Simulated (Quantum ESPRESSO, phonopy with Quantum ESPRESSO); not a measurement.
**Grüneisen parameters and expansion of ZnSe (F-43m)**

Aim: how the vibrations of ZnSe shift with volume, and the expansion that follows.

Calculated with Quantum ESPRESSO 7.5; DFT PBE, scalar-relativistic, plane waves, GBRV ultrasoft pseudopotentials.

Experimental background.

“Phonon-based partition of (ZnSe-like) semiconductor mixed crystals on approach to their pressure-induced structural transition” (2020, arxiv:2008.07187) quotes from earlier work for ZnSe, zincblende (pure ZnSe, earlier work): Raman mode (TO) about 207 cm⁻¹ [Literature Raman frequency quoted as a normalising parameter in the cross-section model].

Most raw output is cut from this account.

### Step 1. Set-up

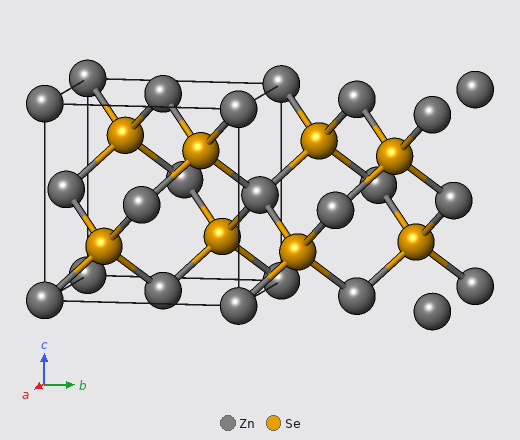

The cell as given, slightly off an axis (zinc grey, selenium orange). 1×2×1 cells are drawn. This picture shows the conventional cell, with its axes. Bonds to atoms that aren't drawn are left out. Some periodic images of atoms are drawn too.

### Step 2. A first coarse run

Before spending time, one coarse run tells the gap and the pressure of the starting cell.

File probe.in:

```
&control
   calculation = 'scf'
   prefix = 'x'
   outdir = './tmp'
   pseudo_dir = './pseudo'
   tprnfor = .true.
   tstress = .true.
   verbosity = 'high'
/
&system
   ibrav = 0
   nat = 2
   ntyp = 2
   ecutwfc = 45.0
   ecutrho = 270.0
   occupations = 'smearing'
   smearing = 'gaussian'
   degauss = 0.01
/
&electrons
   conv_thr = 1.0d-07
   mixing_beta = 0.7
   electron_maxstep = 100
/
ATOMIC_SPECIES
 Zn     65.3800  Zn.upf
 Se     78.9710  Se.upf
CELL_PARAMETERS angstrom
     0.000000000    2.833800000    2.833800000
     2.833800000    0.000000000    2.833800000
     2.833800000    2.833800000    0.000000000
ATOMIC_POSITIONS crystal
 Zn     0.000000000   0.000000000   0.000000000
 Se     0.250000000   0.250000000   0.250000000
K_POINTS automatic
 6 6 6 0 0 0
```

Launch:

```console
OMP_NUM_THREADS=1 mpirun -n 8 pw.x -nk 8 -in probe.in > probe.out
```

Elapsed: 4 s, on 8 MPI ranks of Arm Neoverse N1, shared host.

This step gave:

```yaml
volume_per_atom: 22.76 Å³
pressure: 1.89 GPa
gap_on_the_k_mesh: 1.280 eV
```

The start is under 1.9 GPa at this level and looks like an insulator or semiconductor on this mesh.

### Step 3. Relaxation

The vibrations must be taken about the equilibrium of this functional, not about the starting cell, so the structure is relaxed.

File relax.in:

```
&control
   calculation = 'vc-relax'
   prefix = 'x'
   outdir = './tmp'
   pseudo_dir = './pseudo'
   tprnfor = .true.
   tstress = .true.
   forc_conv_thr = 2.0d-05
   etot_conv_thr = 1.0d-07
   nstep = 40
/
&system
   ibrav = 0
   nat = 2
   ntyp = 2
   ecutwfc = 45.0
   ecutrho = 270.0
   occupations = 'fixed'
   nbnd = 15
/
&electrons
   conv_thr = 1.0d-11
   mixing_beta = 0.7
   electron_maxstep = 100
/
&ions
/
&cell
   press_conv_thr = 0.1
/
ATOMIC_SPECIES
 Zn     65.3800  Zn.upf
 Se     78.9710  Se.upf
CELL_PARAMETERS angstrom
     0.000000000    2.833800000    2.833800000
     2.833800000    0.000000000    2.833800000
     2.833800000    2.833800000    0.000000000
ATOMIC_POSITIONS crystal
 Zn     0.000000000   0.000000000   0.000000000
 Se     0.250000000   0.250000000   0.250000000
K_POINTS automatic
 8 8 8 0 0 0
```

Launch:

```console
OMP_NUM_THREADS=1 mpirun -n 8 pw.x -nk 8 -in relax.in > relax.out
```

The job ended after 32 s (8 MPI ranks).

Relaxation path:

```tsv
step	energy less that of the first step (eV)	largest force (eV/Å)	volume (Å³)
1	0.0000	0.0000	45.51
2	-0.0046	0.0000	45.97
3	-0.0077	0.0000	46.47
4	-0.0088	0.0000	46.99
5	-0.0088	0.0000	47.01
6	-0.0088	0.0000	47.01
7	-0.0112	0.0000	47.01
```

```tsv
conventional cell, symmetrised	before	after	change
a (Å)	5.668	5.729	+1.1 %
b (Å)	5.668	5.729	+1.1 %
c (Å)	5.668	5.729	+1.1 %
volume (Å³/atom)	22.76	23.51	+3.3 %
```

The relaxed structure:

```
CELL_PARAMETERS angstrom
0.00000 2.86454 2.86454
2.86454 0.00000 2.86454
2.86454 2.86454 0.00000
ATOMIC_POSITIONS crystal
Zn 0.00000 0.00000 0.00000
Se 0.25000 0.25000 0.25000
```

This step gave:

- volume per atom: 23.51 Å³
- pressure: -0.04800 GPa
- gap on the k-mesh: 1.155 eV

After the last step pw.x solved the final cell once more on a basis chosen for it, which moves the energy without moving the atoms.

### Step 4. Self-consistent run

A tight ground state at this cell gives the energy of this member; its pressure is the stress at this cutoff, which can carry an offset from the finite basis.

File scf.in:

```
&control
   calculation = 'scf'
   prefix = 'x'
   outdir = './tmp'
   pseudo_dir = './pseudo'
   tprnfor = .true.
   tstress = .true.
/
&system
   ibrav = 0
   nat = 2
   ntyp = 2
   ecutwfc = 45.0
   ecutrho = 270.0
   occupations = 'fixed'
   nbnd = 15
/
&electrons
   conv_thr = 1.0d-12
   mixing_beta = 0.7
   electron_maxstep = 100
/
ATOMIC_SPECIES
 Zn     65.3800  Zn.upf
 Se     78.9710  Se.upf
CELL_PARAMETERS angstrom
     0.000000000    2.864537993    2.864537993
     2.864537993    0.000000000    2.864537993
     2.864537993    2.864537993    0.000000000
ATOMIC_POSITIONS crystal
 Zn     0.000000000   0.000000000   0.000000000
 Se     0.250000000   0.250000000   0.250000000
K_POINTS automatic
 8 8 8 0 0 0
```

Launch:

```console
OMP_NUM_THREADS=1 mpirun -n 8 pw.x -nk 8 -in scf.in > scf.out
```

Run time: 8 s. Hardware: 8 MPI ranks; 63 s of CPU time.

This step gave:

```yaml
pressure: -0.05000 GPa
```

On a basis chosen for the relaxed cell the pressure is -0.050 GPa, small enough for phonons.

### Step 5. Zone-centre response

In a polar crystal the Born charges and ε∞ give the long-range dipole term that a finite supercell misses. They are those of this k-mesh and were not tested on a denser one; where the gap is small they converge slowly, and the LO modes with them.

File ph.in:

```
phonons
&inputph
   prefix = 'x'
   outdir = './tmp'
   fildyn = 'x.dyn'
   tr2_ph = 1.0d-18
   epsil = .true.
/
0.000000000 0.000000000 0.000000000
```

scf.in is that of step 4.

Launch:

```console
OMP_NUM_THREADS=1 mpirun -n 8 ph.x -nk 8 -in ph.in > ph.out
```

Elapsed: 3.3 min, on 8 MPI ranks.

Numbers from this step:

| Item | Value |
| --- | --- |
| Γ frequencies | -2.01, -2.01, -2.01, 195.8, 195.8, 195.8 cm⁻¹ (negative: imaginary) |
| Γ symmetry | T_2 G_15 P_4 I+R, T_2 G_15 P_4 I+R, T_2 G_15 P_4 I+R, T_2 G_15 P_4 I+R, T_2 G_15 P_4 I+R, T_2 G_15 P_4 I+R |

ε∞:

```
8.23 0.00 0.00
0.00 8.23 0.00
0.00 0.00 8.23
```

Born charge (rows field, columns displacement), before the sum rule (e), principal values of the symmetric part by kind of site:

```tsv
atom	atoms with these values	low	middle	high	mean
Zn1	1	2.11	2.11	2.11	2.11
Se2	1	-2.16	-2.16	-2.16	-2.16
```

In full for Se2:

```
-2.16  0.00  0.00
 0.00 -2.16  0.00
 0.00  0.00 -2.16
```

The Born charges sum to zero within 0.046 e; the rest is removed before use. Acoustic frequencies in this log differ from zero by the error of the sum rule, which ph.x does not impose.

### Step 6. A displaced supercell

System of this step: ZnSe. It takes space group Cm (No. 8, monoclinic). The conventional cell has a = 14.033 Å, b = 8.102 Å, c = 8.102 Å, α = 90.00°, β = 125.26°, γ = 90.00°. Nearest to Zn lie 4 Se at 2.48 to 2.50 Å. Zn has 4 Se at 2.46 to 2.48 Å nearest. Zn has 4 Se at 2.48 Å nearest. Nearest to Zn lie 4 Se at 2.48 Å. Nearest to Zn lie 4 Se at 2.48 Å. Farther neighbours and most contacts between anions are not listed.

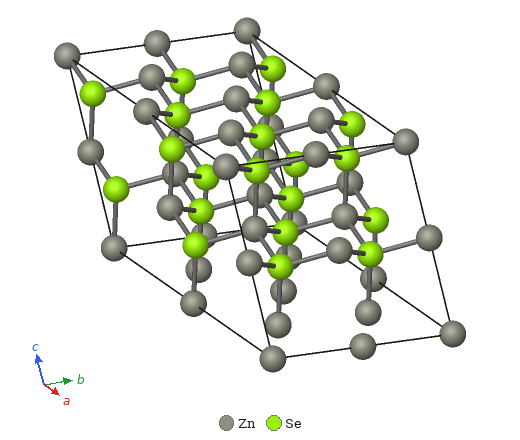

The cell of this step (zinc grey, selenium green). Bonds to atoms that aren't drawn are left out. Some periodic images of atoms are drawn too.

File disp-00002.in:

```
&control
   calculation = 'scf'
   prefix = 'x'
   outdir = './tmp'
   pseudo_dir = './pseudo'
   tprnfor = .true.
   disk_io = 'none'
/
&system
   ibrav = 0
   nat = 16
   ntyp = 2
   ecutwfc = 45.0
   ecutrho = 270.0
   occupations = 'fixed'
   nbnd = 106
/
&electrons
   conv_thr = 1.0d-11
   mixing_beta = 0.7
   electron_maxstep = 100
/
ATOMIC_SPECIES
 Zn     65.3800  Zn.upf
 Se     78.9710  Se.upf
CELL_PARAMETERS angstrom
     0.000000000    5.729075986    5.729075986
     5.729075986    0.000000000    5.729075986
     5.729075986    5.729075986    0.000000000
ATOMIC_POSITIONS crystal
 Zn     0.000000000   0.000000000   0.000000000
 Zn     0.500000000   0.000000000   0.000000000
 Zn     0.000000000   0.500000000   0.000000000
 Zn     0.500000000   0.500000000   0.000000000
 Zn     0.000000000   0.000000000   0.500000000
 Zn     0.500000000   0.000000000   0.500000000
 Zn     0.000000000   0.500000000   0.500000000
 Zn     0.500000000   0.500000000   0.500000000
 Se     0.127468485   0.125000000   0.125000000
 Se     0.625000000   0.125000000   0.125000000
 Se     0.125000000   0.625000000   0.125000000
 Se     0.625000000   0.625000000   0.125000000
 Se     0.125000000   0.125000000   0.625000000
 Se     0.625000000   0.125000000   0.625000000
 Se     0.125000000   0.625000000   0.625000000
 Se     0.625000000   0.625000000   0.625000000
K_POINTS automatic
 3 3 3 0 0 0
```

Launch:

```console
OMP_NUM_THREADS=1 mpirun -n 4 pw.x -nk 4 -in disp-00002.in > disp-00002.out
```

Wall time 7.9 min (4 MPI ranks); 32 min of CPU time.

This step gave:

- gap on the k-mesh: 1.150 eV

Force by atom:

```tsv
atom	x (eV/Å)	y (eV/Å)	z (eV/Å)	size
Zn1	0.029	0.032	0.032	0.054
Zn2	-0.033	0.035	0.035	0.059
Zn3	0.000	0.003	0.002	0.004
Zn4	0.000	0.000	-0.001	0.001
Zn5	0.000	0.002	0.003	0.004
Zn6	0.000	-0.001	0.000	0.001
Zn7	-0.001	0.000	0.000	0.001
Zn8	0.001	0.000	0.000	0.001
Se9	0.004	-0.108	-0.108	0.152
Se10	0.000	0.018	0.018	0.026
Se11	0.010	0.001	0.009	0.013
Se12	-0.010	0.009	0.001	0.013
Se13	0.010	0.009	0.001	0.013
Se14	-0.010	0.001	0.009	0.013
Se15	0.000	-0.001	-0.001	0.002
Se16	0.000	0.000	0.000	0.000
```

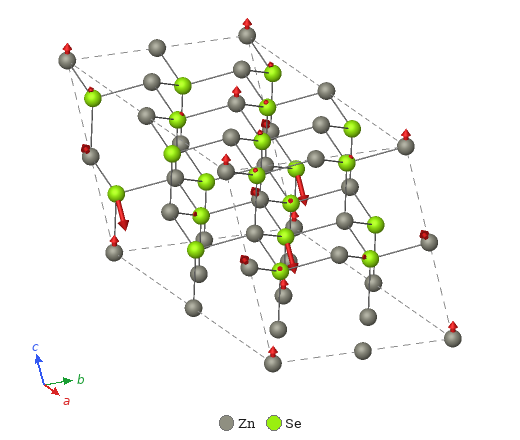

Force as arrows, the longest 0.152 eV/Å. Bonds to atoms that aren't drawn are left out. Some periodic images of atoms are drawn too.

### Step 7. Forces on a displaced cell

One atom (for the harmonic constants) or a pair of atoms (for the cubic ones) is moved by a few hundredths of an ångström; the forces on all atoms give a column of force constants. The threshold is tight because the forces are small.

disp-00001.in, as its differences from disp-00002.in of step 6:

```diff
@@ -30,3 +30,3 @@
 ATOMIC_POSITIONS crystal
- Zn     0.000000000   0.000000000   0.000000000
+ Zn     0.002468485   0.000000000   0.000000000
  Zn     0.500000000   0.000000000   0.000000000
@@ -38,3 +38,3 @@
  Zn     0.500000000   0.500000000   0.500000000
- Se     0.127468485   0.125000000   0.125000000
+ Se     0.125000000   0.125000000   0.125000000
  Se     0.625000000   0.125000000   0.125000000
```

Launch:

```console
OMP_NUM_THREADS=1 mpirun -n 4 pw.x -nk 4 -in disp-00001.in > disp-00001.out
```

Elapsed: 8 min, on 4 MPI ranks; 32 min of CPU time.

At this level the gap is 1.15 eV on the k-mesh of the self-consistent run, which can miss the band edges.

### Step 8. Phonons, V/V0 1

This step: DFT PBE, scalar-relativistic, plane waves, GBRV ultrasoft pseudopotentials (phonopy with Quantum ESPRESSO 4.10.0 / 7.5).

Run time: 8 min. Hardware: 8 threads.

Numbers from this step:

| Item | Value |
| --- | --- |
| point group | -43m |
| highest frequency | 233.7 cm⁻¹ |
| Debye temperature from the second moment | 296 K |
| lowest frequency on the path | 0 cm⁻¹ |
| zero-point energy | 0.05448 eV/cell |
| Γ frequencies | 0, 0, 0, 195.9, 195.9, 195.9 cm⁻¹ (negative: imaginary) |

Phonopy, LO-TO term from ph.x's tensors. The phonon branches at the labelled points (cm⁻¹):

```tsv
point	branch 1	branch 2	branch 3	branch 4	branch 5	branch 6
Γ	0	0	0	196	196	234
X	68	68	184	192	199	199
U	65	102	165	181	198	210
jump to K	65	102	165	181	198	210
Γ	0	0	0	196	196	234
L	53	53	166	197	197	202
W	80	102	165	173	204	209
X	68	68	184	192	199	199
```

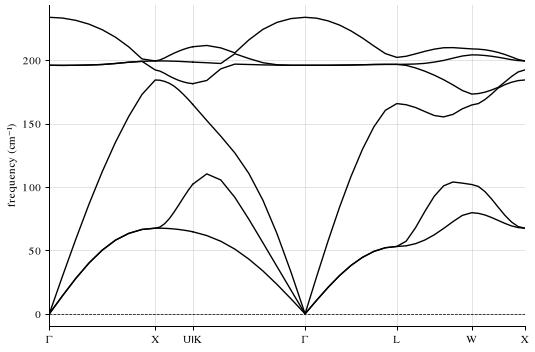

Phonon branches along the path.

Harmonic. Thermo, by row:

```tsv
T (K)	F_vib (meV/atom)	S (J/mol-atom/K)	C_V (J/mol-atom/K)
0	27.24	0	0
50	26.34	5.168	8.681
100	21.34	14.1	17.11
150	11.95	21.84	20.8
200	-1.04	28.08	22.45
250	-16.96	33.19	23.3
300	-35.3	37.49	23.78
350	-55.71	41.18	24.08
400	-77.9	44.41	24.27
450	-101.7	47.27	24.41
500	-126.8	49.85	24.51
550	-153.3	52.19	24.58
600	-180.9	54.33	24.64
650	-209.6	56.31	24.68
700	-239.2	58.14	24.72
750	-269.8	59.84	24.75
800	-301.2	61.44	24.77
850	-333.5	62.94	24.79
900	-366.5	64.36	24.81
950	-400.2	65.7	24.82
1000	-434.5	66.97	24.83
```

The modes has structure finer than the step of the table below, so its rows give means over 20 cm⁻¹, whole bins alone (the curve runs from -10 to 250 cm⁻¹). Peaks (cm⁻¹: height): Se 63.6: 0.0237, 197.8: 0.121; Zn 65.3: 0.0315, 155.3: 0.0207, 197.8: 0.102, 207.6: 0.0486.

Phonopy on the run's constants, 17x17x17 mesh, Gaussian sigma 2.0 cm⁻¹. Modes against wavenumber; means over each step; values in 1/cm⁻¹/cell:

```tsv
wavenumber (cm⁻¹)	Se	Zn
0	6.5e-5	5.4e-5
20	0.00134	0.00117
40	0.00690	0.00682
60	0.0206	0.0257
80	0.0103	0.0135
100	0.00901	0.0106
120	0.00337	0.00325
140	0.00655	0.00745
160	0.00860	0.0126
180	0.0102	0.00592
200	0.0622	0.0518
220	0.0104	0.0106
240	5.2e-4	6.2e-4
```

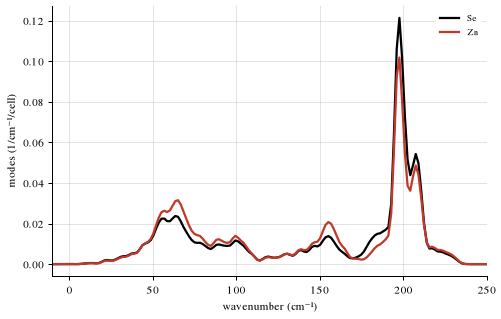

Modes against wavenumber.

No LO-TO term. Modes at Γ, with each element's share of the kinetic energy:

```tsv
mode	frequency (cm⁻¹)	symmetry	Zn %	Se %
1	0.0	T2	45	55
2	0.0	T2	45	55
3	0.0	T2	45	55
4	195.9	T2	55	45
5	195.9	T2	55	45
6	195.9	T2	55	45
```

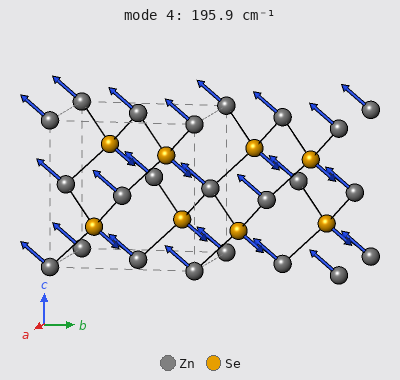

Displacement patterns of mode 4 at Γ; arrows are exaggerated. Bonds to atoms that aren't drawn are left out. 1×2×1 conventional cells are drawn. Some periodic images of atoms are drawn too.

No mode is imaginary beyond numerical noise along the path.

The time given is that of the 2 pw.x runs on displaced cells behind this step.

### Step 9. Self-consistent run, V/V0 1.015

This step: DFT PBE, scalar-relativistic, plane waves, GBRV ultrasoft pseudopotentials (Quantum ESPRESSO 7.5).

System of this step: ZnSe. It takes space group F-43m (No. 216, cubic). The conventional cell has a = 5.758 Å, b = 5.758 Å, c = 5.758 Å, α = 90.00°, β = 90.00°, γ = 90.00°. Zn has 4 Se at 2.49 Å nearest. Nearest to Se lie 4 Zn at 2.49 Å. Farther neighbours and most contacts between anions are not listed.

scf.in: that of step 5 with these lines changed.

```diff
@@ -26,5 +26,5 @@
 CELL_PARAMETERS angstrom
-     0.000000000    2.864537993    2.864537993
-     2.864537993    0.000000000    2.864537993
-     2.864537993    2.864537993    0.000000000
+     0.000000000    2.878789660    2.878789660
+     2.878789660    0.000000000    2.878789660
+     2.878789660    2.878789660    0.000000000
 ATOMIC_POSITIONS crystal
```

Launch:

```console
OMP_NUM_THREADS=1 mpirun -n 8 pw.x -nk 8 -in scf.in > scf.out
```

The job ended after 8.5 s (8 MPI ranks; 67 s of CPU time).

At this level the gap is 1.10 eV on the k-mesh of the self-consistent run, which can miss the band edges.

### Step 10. Zone-centre response

ph.in is that of step 5.

scf.in is that of step 9.

Launch:

```console
OMP_NUM_THREADS=1 mpirun -n 8 ph.x -nk 8 -in ph.in > ph.out
```

Wall time 3.3 min (8 MPI ranks); 26 min of CPU time.

ε∞:

```
8.40 0.00 0.00
0.00 8.40 0.00
0.00 0.00 8.40
```

The Born charges sum to zero within 0.048 e; the rest is removed before use. Acoustic frequencies in this log differ from zero by the error of the sum rule, which ph.x does not impose.

### Step 11. A displaced supercell

System of this step: ZnSe. It takes space group Cm (No. 8, monoclinic). Conventional cell: a = 14.103 Å, b = 8.142 Å, c = 8.142 Å, α = 90.00°, β = 125.26°, γ = 90.00°. Nearest to Zn lie 4 Se at 2.48 to 2.51 Å. Nearest to Zn lie 4 Se at 2.49 Å. Nearest to Zn lie 4 Se at 2.49 Å. Farther neighbours and most contacts between anions are not listed.

disp-00001.in: that of step 7 with these lines changed.

```diff
@@ -26,7 +26,7 @@
 CELL_PARAMETERS angstrom
-     0.000000000    5.729075986    5.729075986
-     5.729075986    0.000000000    5.729075986
-     5.729075986    5.729075986    0.000000000
+     0.000000000    5.757579321    5.757579321
+     5.757579321    0.000000000    5.757579321
+     5.757579321    5.757579321    0.000000000
 ATOMIC_POSITIONS crystal
- Zn     0.002468485   0.000000000   0.000000000
+ Zn     0.002456264   0.000000000   0.000000000
  Zn     0.500000000   0.000000000   0.000000000
```

Launch:

```console
OMP_NUM_THREADS=1 mpirun -n 4 pw.x -nk 4 -in disp-00001.in > disp-00001.out
```

The job ended after 6.9 min (4 MPI ranks; 28 min of CPU time).

### Step 12. Lattice dynamics at this volume, V/V0 1.015

This step: DFT PBE, scalar-relativistic, plane waves, GBRV ultrasoft pseudopotentials (phonopy with Quantum ESPRESSO 4.10.0 / 7.5).

The job ended after 7.7 min (8 threads).

Phonopy, LO-TO term from ph.x's tensors. Phonon branches along the path, in cm⁻¹:

```tsv
point	branch 1	branch 2	branch 3	branch 4	branch 5	branch 6
Γ	0	0	0	191	191	229
X	69	69	181	189	193	193
U	66	103	162	177	192	205
jump to K	66	103	162	177	192	205
Γ	0	0	0	191	191	229
L	54	54	164	191	191	197
W	80	103	161	170	198	203
X	69	69	181	189	193	193
```

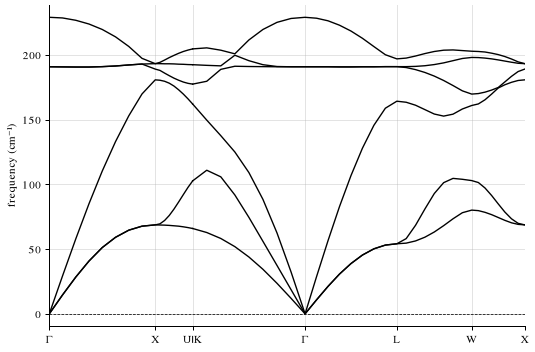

Phonon branches along the path.

No mode is imaginary beyond numerical noise along the path. The highest zone-centre mode (no LO–TO term) moved by -2.6 % for a volume change of +1.5 %.

The time given is that of the 2 pw.x runs on displaced cells behind this step.

### Step 13. Ground state at this cell, V/V0 0.985

This step: DFT PBE, scalar-relativistic, plane waves, GBRV ultrasoft pseudopotentials (Quantum ESPRESSO 7.5).

System of this step: ZnSe. It takes space group F-43m (No. 216, cubic). Conventional cell: a = 5.700 Å, b = 5.700 Å, c = 5.700 Å, α = 90.00°, β = 90.00°, γ = 90.00°. Nearest to Zn lie 4 Se at 2.47 Å. Se has 4 Zn at 2.47 Å nearest. Farther neighbours and most contacts between anions are not listed.

scf.in: that of step 10 with these lines changed.

```diff
@@ -26,5 +26,5 @@
 CELL_PARAMETERS angstrom
-     0.000000000    2.878789660    2.878789660
-     2.878789660    0.000000000    2.878789660
-     2.878789660    2.878789660    0.000000000
+     0.000000000    2.850143087    2.850143087
+     2.850143087    0.000000000    2.850143087
+     2.850143087    2.850143087    0.000000000
 ATOMIC_POSITIONS crystal
```

Launch:

```console
OMP_NUM_THREADS=1 mpirun -n 8 pw.x -nk 8 -in scf.in > scf.out
```

Elapsed: 8.5 s, on 8 MPI ranks; 67 s of CPU time.

The run ends at a pressure of 0.85 GPa.

### Step 14. Zone-centre response

ph.in is that of step 10.

scf.in is that of step 13.

Launch:

```console
OMP_NUM_THREADS=1 mpirun -n 8 ph.x -nk 8 -in ph.in > ph.out
```

Wall time 3.1 min (8 MPI ranks).

The Born charges sum to zero within 0.045 e; the rest is removed before use. Acoustic frequencies in this log differ from zero by the error of the sum rule, which ph.x does not impose.

### Step 15. A displaced supercell

System of this step: ZnSe. It takes space group Cm (No. 8, monoclinic). Conventional cell: a = 13.963 Å, b = 8.061 Å, c = 8.061 Å, α = 90.00°, β = 125.26°, γ = 90.00°. Zn has 4 Se at 2.45 to 2.48 Å nearest. Nearest to Zn lie 4 Se at 2.47 Å. Nearest to Zn lie 4 Se at 2.47 Å. Farther neighbours and most contacts between anions are not listed.

disp-00001.in: that of step 11 with these lines changed.

```diff
@@ -26,7 +26,7 @@
 CELL_PARAMETERS angstrom
-     0.000000000    5.757579321    5.757579321
-     5.757579321    0.000000000    5.757579321
-     5.757579321    5.757579321    0.000000000
+     0.000000000    5.700286174    5.700286174
+     5.700286174    0.000000000    5.700286174
+     5.700286174    5.700286174    0.000000000
 ATOMIC_POSITIONS crystal
- Zn     0.002456264   0.000000000   0.000000000
+ Zn     0.002480952   0.000000000   0.000000000
  Zn     0.500000000   0.000000000   0.000000000
```

Launch:

```console
OMP_NUM_THREADS=1 mpirun -n 4 pw.x -nk 4 -in disp-00001.in > disp-00001.out
```

The job ended after 7.4 min (4 MPI ranks).

### Step 16. Phonons, V/V0 0.985

This step: DFT PBE, scalar-relativistic, plane waves, GBRV ultrasoft pseudopotentials (phonopy with Quantum ESPRESSO 4.10.0 / 7.5).

Run time: 7.4 min. Hardware: 8 threads; 57 min of CPU time.

No mode is imaginary beyond numerical noise along the path. The highest zone-centre mode (no LO–TO term) moved by +2.7 % for a volume change of -1.5 %.

The time given is that of the 2 pw.x runs on displaced cells behind this step.

### Step 17. Ground state at this cell, V/V0 1.03

This step: DFT PBE, scalar-relativistic, plane waves, GBRV ultrasoft pseudopotentials (Quantum ESPRESSO 7.5).

System of this step: ZnSe. It takes space group F-43m (No. 216, cubic). The conventional cell has a = 5.786 Å, b = 5.786 Å, c = 5.786 Å, α = 90.00°, β = 90.00°, γ = 90.00°. Nearest to Zn lie 4 Se at 2.51 Å. Nearest to Se lie 4 Zn at 2.51 Å. Farther neighbours and most contacts between anions are not listed.

scf.in: that of step 14 with these lines changed.

```diff
@@ -26,5 +26,5 @@
 CELL_PARAMETERS angstrom
-     0.000000000    2.850143087    2.850143087
-     2.850143087    0.000000000    2.850143087
-     2.850143087    2.850143087    0.000000000
+     0.000000000    2.892901600    2.892901600
+     2.892901600    0.000000000    2.892901600
+     2.892901600    2.892901600    0.000000000
 ATOMIC_POSITIONS crystal
```

Launch:

```console
OMP_NUM_THREADS=1 mpirun -n 8 pw.x -nk 8 -in scf.in > scf.out
```

The job ended after 7.5 s (8 MPI ranks; 59 s of CPU time).

The run ends at a pressure of -1.63 GPa.

(Part 1 of 2 ends here.)

[Logs are printed without paths, hosts, clocks, repeated set-up lines and the standing remarks that a program may print on its own settings, such as how far it seeks lower states.]

[Hosts, paths, dates, database ids (printed as entryN), source tags and the programs' standing remarks are cut or masked in the printed files.]

[A step with changed settings may run another functional than the one named; its input shows which.]

[Of the runs on displaced cells, only some may be shown.]
